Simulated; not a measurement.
## Be$_{4}$B: field-gradient calculation

The run: field-gradient calculation of Be$_{4}$B (P4/nmm, 10 atoms in the cell). Method and program: DFT, PBE, plane waves, PAW, no spin polarisation.

Figures and captions count atoms from 1; the log counts them from 0 in places.

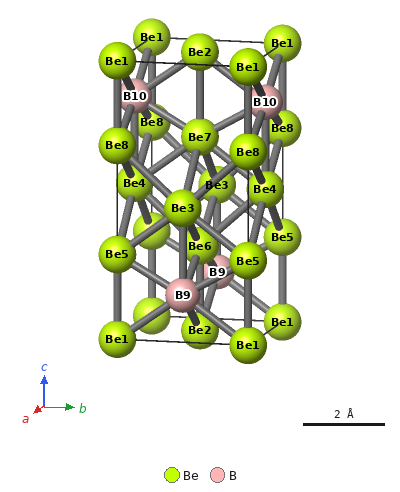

Fig. 1: The structure as given in the input (ball-and-stick view of the cell of the calculation, seen slightly off an axis; atoms are numbered from 1 in the order of the input).

### The input
```yaml
crystal:
  lattice:
    - [3.369, 0.0, 0.0]
    - [0.0, 3.369, 0.0]
    - [0.0, 0.0, 7.05]
  atoms:
    - { symbol: Be, position: [0.0, 0.0, 0.0] }
    - { symbol: Be, position: [0.5, 0.5, 0.0] }
    - { symbol: Be, position: [0.0, 0.5, 0.4811352977] }
    - { symbol: Be, position: [0.5, 0.0, 0.5188647023] }
    - { symbol: Be, position: [0.0, 0.0, 0.3042188016] }
    - { symbol: Be, position: [0.5, 0.5, 0.3042188016] }
    - { symbol: Be, position: [0.5, 0.5, 0.6957811984] }
    - { symbol: Be, position: [0.0, 0.0, 0.6957811984] }
    - { symbol: B, position: [0.0, 0.5, 0.1689725214] }
    - { symbol: B, position: [0.5, 0.0, 0.8310274786] }
kpoints:
  mp_grid: { grid: [8, 8, 4] }
scf:
  occupations: { method: fermi_dirac, width: 0.05 }
  n_extra_bands: 4
  eigensolver: { kind: davidson }
hamiltonian:
  xc: pbe
  pseudopotentials: { kind: paw, frozen_core: stored }
output:
  forces: true
  stress: true
  populations: true
  efg: { quadrupole_moments_barn: { Be: 0.05288, B: 0.04059 } }
accuracy: high
basis:
  precision: f64
```

Launch command:
```bash
dft run input.yaml --threads 1 --pin off --max-ram 3072MiB --backend cpu --events-out ev --progress --plain --runs-dir out
```

### The program's output
```
scf.n_extra_bands = 4 over 11 filled bands (N_el = 22.0): the run solves 15 bands
Engine: dft, x86_64-unknown-linux-gnu
Pseudopotentials: kind: paw
Pseudopotential: Be, paw, valence charge 2, recommended cutoff 420 eV (normal), Be.paw
Pseudopotential: B, paw, valence charge 3, recommended cutoff 420 eV (normal), B.paw
Functional definition: PBE
  parameter kappa = 0.804
  parameter beta = 0.06672455060314922
  exchange = pbe_x(kappa = kappa, mu = beta*pi^2/3)
  correlation = pbe_c(beta = beta)
Crystal: 10 atoms, lattice volume = 80.019 Å³
Basis set: ecut = 420 eV, 1575 PW (Γ), exchange–correlation on 54×54×108 points (8 copies of the dense FFT grid, shifted against one another)
Bands: 15, of which v1, the nominal top of the filled ones, is band 11 counted from 1 (10 counted from 0)
Symmetry: 16 space group operations
Space group: P4/nmm (ITA 129), of the structure as read, at distance tolerance 4.3e-5 Å
k-points: 45 of 256
Non-local potential: Be, projectors of the file, l = 0: 2, l = 1: 2, l = 2: 1
Non-local potential: B, projectors of the file, l = 0: 2, l = 1: 2, l = 2: 1
PAW form: soft (Blöchl's): semilocal exchange-correlation on the pseudo side does not see the compensation charge
PAW one-centre angular grid: Be, 110 points (default); XC on 64 Gauss nodes
PAW one-centre angular grid: B, 110 points (default); XC on 64 Gauss nodes
Initial density: superposition of atomic densities (neutral atoms: chi_scale 0, normalization atom), corrected by the library's trained network
Initial wavefunctions: pseudopotential atomic-orbital guess
Functional: x = pbe(κ = 0.804, μ = 0.2195149727645171), c = pbe(β = 0.06672455060314922)
SCF iter   1: F=—  HF=-1054.072948 eV  |F-HF|=—  |Δ(HF+E_count)|=         —  Δρ=2.60e-3  dr2=2.05e-2  ethr=1.77e-3  ⟨swp⟩=10.4  Hψ=4324  notcnv=0
preconditioner: auto → none  [insulator: Δε(μ)=0.120 eV  Ē_g=7.837 eV  σ=0.050 eV  W_gap=0.51  n_scr=16 (ndim 8)  ℏωp=19.5 eV  f_vac=0.000  D(μ)=1.33/eV (n_scr^D=2)  ε∞_Penn≈7.2]
SCF iter   2: F=—  HF=-1054.078609 eV  |F-HF|=—  |Δ(HF+E_count)|=   5.66e-3  Δρ=2.82e-3  dr2=5.27e-2  ethr=9.31e-5  ⟨swp⟩=4.8  Hψ=2063  notcnv=0  defer=8
iter 3 solved again at ethr=3.42e-6 eV; its pass at ethr=9.31e-5 eV (dr2=7.53e-4 eV) is discarded
SCF iter   3: F=—  HF=-1054.069813 eV  |F-HF|=—  |Δ(HF+E_count)|=   8.80e-3  Δρ=7.36e-4  dr2=7.66e-4  ethr=3.42e-6  ⟨swp⟩=2.8  Hψ=3042  notcnv=0  defer=1
SCF iter   4: F=—  HF=-1054.069689 eV  |F-HF|=—  |Δ(HF+E_count)|=   1.23e-4  Δρ=2.32e-4  dr2=2.61e-5  ethr=3.42e-6  ⟨swp⟩=2.9  Hψ=1252  notcnv=0  defer=1
SCF iter   5: F=—  HF=-1054.069681 eV  |F-HF|=—  |Δ(HF+E_count)|=   8.10e-6  Δρ=3.80e-5  dr2=2.06e-6  ethr=1.19e-7  ⟨swp⟩=3.5  Hψ=1467  notcnv=0  defer=2
SCF iter   6: F=—  HF=-1054.069681 eV  |F-HF|=—  |Δ(HF+E_count)|=   5.84e-8  Δρ=7.08e-6  dr2=2.47e-7  ethr=9.36e-9  ⟨swp⟩=3.1  Hψ=1443  notcnv=0  defer=2
iter 7 met the thresholds in force, and the SCF goes on for the forces or the stress (scf.convergence.dr2_threshold)
SCF iter   7: F=-1054.069681 eV  HF=-1054.069681 eV  |F-HF|=6.79e-9  |Δ(HF+E_count)|=   3.88e-8  Δρ=1.60e-6  dr2=7.94e-9  ethr=1.12e-9  ⟨swp⟩=3.0  Hψ=1292  notcnv=0  defer=1
SCF iter   8: F=-1054.069681 eV  HF=-1054.069681 eV  |F-HF|=8.64e-12  |Δ(HF+E_count)|=  7.55e-11  Δρ=2.77e-7  dr2=5.08e-11  ethr=3.61e-11  ⟨swp⟩=3.7  Hψ=1548  notcnv=0  defer=1
the search or the solves at the SCF's close seem to have found levels that the self-consistency loop had missed (the run counts 1). By its estimate they hold under 1e-12 electrons; where the run keeps them, the occupations were computed again with them
SCF 1 converged in 8 iterations: F = -1054.069681 eV  dr2 = 5.08e-11
  Residual-converged pass: ⟨swp⟩=4.1  Hψ=1965  notcnv=0  max |occ|·‖R‖ = 2.1e-7 eV (tolerance 2.1e-7 eV)  dr2=5.78e-11  dr2_onsite=1.54e-12  max |Δocc| = 8.0e-9
  greatest PAW one-centre occupation: 0.507 electrons in one spin orbital (limit 2), on the B atom at site 9 (counted from 0), in its partial waves of l = 0
SCF converged after 8 iterations
Free energy (F): -1054.069681 eV
Harris-Foulkes:  -1054.069681 eV  (|F-HF|=8.64e-12)
Internal energy: -1054.057896 eV  (E = F + TS)
E sigma→0 (E₀):  -1054.063789 eV
Entropy (-TS):   -0.011785 eV (-1.179 meV/atom)
Fermi energy:    7.844208 eV
--- Per-component energies (eV) ---
  E_band       = 57.324343
  E_kinetic    = 264.023532
  E_local      = -50.166036  (includes V_loc(G=0)·N_el)
  E_nonlocal   = 58.228919
  E_hartree    = 22.082956
  E_xc         = -222.067629
  E_vxc        = -242.177066  (∫ρ·V_xc dr)
  E_paw        = -633.788334  (= ΣΔE_a)
  E_vpaw       = -16.750941  (= ΣTr[D̂ρ^β])
  E_aug_tail   = -0.000010  (compensation charges beyond the density's cutoff)
  E_ewald      = -492.371295
  E_smearing   = -0.011785  (= −TS)
  E_closure    = 0.000000  (closes the sum)
  Σ components = -1054.069681   (vs F -1054.069681, Δ=0.00e0)
--- Forces (eV/Å), atoms counted from 1 ---
  atom   1  Be    -0.00000000     0.00000000     0.00000000
  atom   2  Be    -0.00000000     0.00000000     0.00000000
  atom   3  Be     0.00000000     0.00000000     0.00348734
  atom   4  Be     0.00000000     0.00000000    -0.00348734
  atom   5  Be     0.00000000     0.00000000     0.01322941
  atom   6  Be     0.00000000     0.00000000     0.01322941
  atom   7  Be     0.00000000     0.00000000    -0.01322941
  atom   8  Be     0.00000000     0.00000000    -0.01322941
  atom   9  B      0.00000000     0.00000000    -0.01923657
  atom  10  B      0.00000000     0.00000000     0.01923657
  max |Σ_I F_I| component: 1.73e-18 eV/Å
--- Stress (GPa, compression-positive) ---
       -2.469881       0.000000       0.000000
        0.000000      -2.469881       0.000000
        0.000000       0.000000      -2.809328
  P = ⅓ Tr σ = -2.5830 GPa (-25.830 kbar)
--- PAW observables at the nuclei: V_zz in 10²¹ V/m², potentials from the cell's mean, atoms counted from 1 ---
  atom   1  Be V_zz =    -0.101293   η = 0.0000   by run symmetry: allowed   C_q = -0.1295 MHz
            electrostatic potential = -242.287587 V   contact ρ = none
  atom   2  Be V_zz =    -0.101293   η = 0.0000   by run symmetry: allowed   C_q = -0.1295 MHz
            electrostatic potential = -242.287587 V   contact ρ = none
  atom   3  Be V_zz =    -0.059332   η = 0.0000   by run symmetry: allowed   C_q = -0.0759 MHz
            electrostatic potential = -242.376901 V   contact ρ = none
  atom   4  Be V_zz =    -0.059332   η = 0.0000   by run symmetry: allowed   C_q = -0.0759 MHz
            electrostatic potential = -242.376901 V   contact ρ = none
  atom   5  Be V_zz =    +0.332082   η = 0.9945   by run symmetry: allowed   C_q = +0.4246 MHz
            electrostatic potential = -242.500613 V   contact ρ = none
  atom   6  Be V_zz =    +0.332082   η = 0.9945   by run symmetry: allowed   C_q = +0.4246 MHz
            electrostatic potential = -242.500613 V   contact ρ = none
  atom   7  Be V_zz =    +0.332082   η = 0.9945   by run symmetry: allowed   C_q = +0.4246 MHz
            electrostatic potential = -242.500613 V   contact ρ = none
  atom   8  Be V_zz =    +0.332082   η = 0.9945   by run symmetry: allowed   C_q = +0.4246 MHz
            electrostatic potential = -242.500613 V   contact ρ = none
  atom   9  B  V_zz =    +0.533551   η = 0.0000   by run symmetry: allowed   C_q = +0.5237 MHz
            electrostatic potential = -324.347807 V   contact ρ = none
  atom  10  B  V_zz =    +0.533551   η = 0.0000   by run symmetry: allowed   C_q = +0.5237 MHz
            electrostatic potential = -324.347807 V   contact ρ = none
--- Band table (eV; the first three rows and the last of 45) ---
  k-point 0: bands = ["-4.1408", "-2.4045", "-1.3810", "3.8941", "3.8941", "4.0503", "5.3560", "6.0323", "6.0323", "7.4315", "7.4315", "9.6787", "10.2478", "10.4670", "10.6971"]
  k-point 1: bands = ["-4.0088", "-2.9622", "-0.5781", "2.7093", "4.0633", "4.0633", "5.3602", "5.3602", "6.7767", "8.4005", "8.4005", "9.5731", "10.0350", "10.2424", "10.7075"]
  k-point 2: bands = ["-3.6854", "-3.5227", "0.4277", "1.4612", "4.5221", "4.5221", "4.6113", "4.6113", "8.1966", "8.8953", "9.6852", "9.6852", "9.7701", "10.2371", "10.7181"]
  k-point 44: bands = ["-0.7643", "-0.7643", "1.7295", "1.7295", "2.3372", "2.3372", "2.4602", "2.4602", "4.2105", "4.2105", "4.6089", "4.6089", "9.8420", "9.8420", "10.2643"]
--- Löwdin populations: 10 sites ---
  site symbol       q [e]
     0     Be      0.5955
     1     Be      0.5955
     2     Be      1.1549
     3     Be      1.1549
     4     Be      0.8772
     5     Be      0.8772
     6     Be      0.8772
     7     Be      0.8772
     8      B      5.5809
     9      B      5.5809
  spilling = 0.174031 (of n_electrons = 22.000000)
```

### File populations.tsv
```
# site	symbol	l	j	q
# orbitals = lowdin
# n_electrons = 22.000000
# spilling = 0.174031
0	Be	0_2S	-	0.595523
1	Be	0_2S	-	0.595523
2	Be	0_2S	-	1.154929
3	Be	0_2S	-	1.154929
4	Be	0_2S	-	0.877173
5	Be	0_2S	-	0.877173
6	Be	0_2S	-	0.877173
7	Be	0_2S	-	0.877173
8	B	0_2S	-	1.393439
8	B	1_2P	-	4.187421
9	B	0_2S	-	1.393439
9	B	1_2P	-	4.187421
```

### Results in brief

| quantity | value |
| --- | --- |
| outcome | converged |
| space group (tolerance 0.01 Å) | P4/nmm (129) |
| electrons treated | 22 |
| free energy | −1054.0697 eV |
| Fermi energy | 7.844 eV |
| pressure | −2.58 GPa |
| field gradient V_zz (10²¹ V/m²) | Be −0.10, Be −0.10, Be −0.0593, Be −0.0593, Be 0.33, Be 0.33, Be 0.33, Be 0.33 (the first 8 of 10 sites) |
| largest force (length of the vector), held atoms and coordinates included | 0.019 eV/Å |
| hardware | 1 thread of AMD EPYC (Zen 5), 64 GiB of memory available, shared host |
| wall time | 2 s |
| peak memory | 0.4 GiB |

Settings chosen away from the usual ones: scf.n_extra_bands = 4, accuracy = "high", scf.eigensolver.kind = "davidson", basis.precision = "f64".
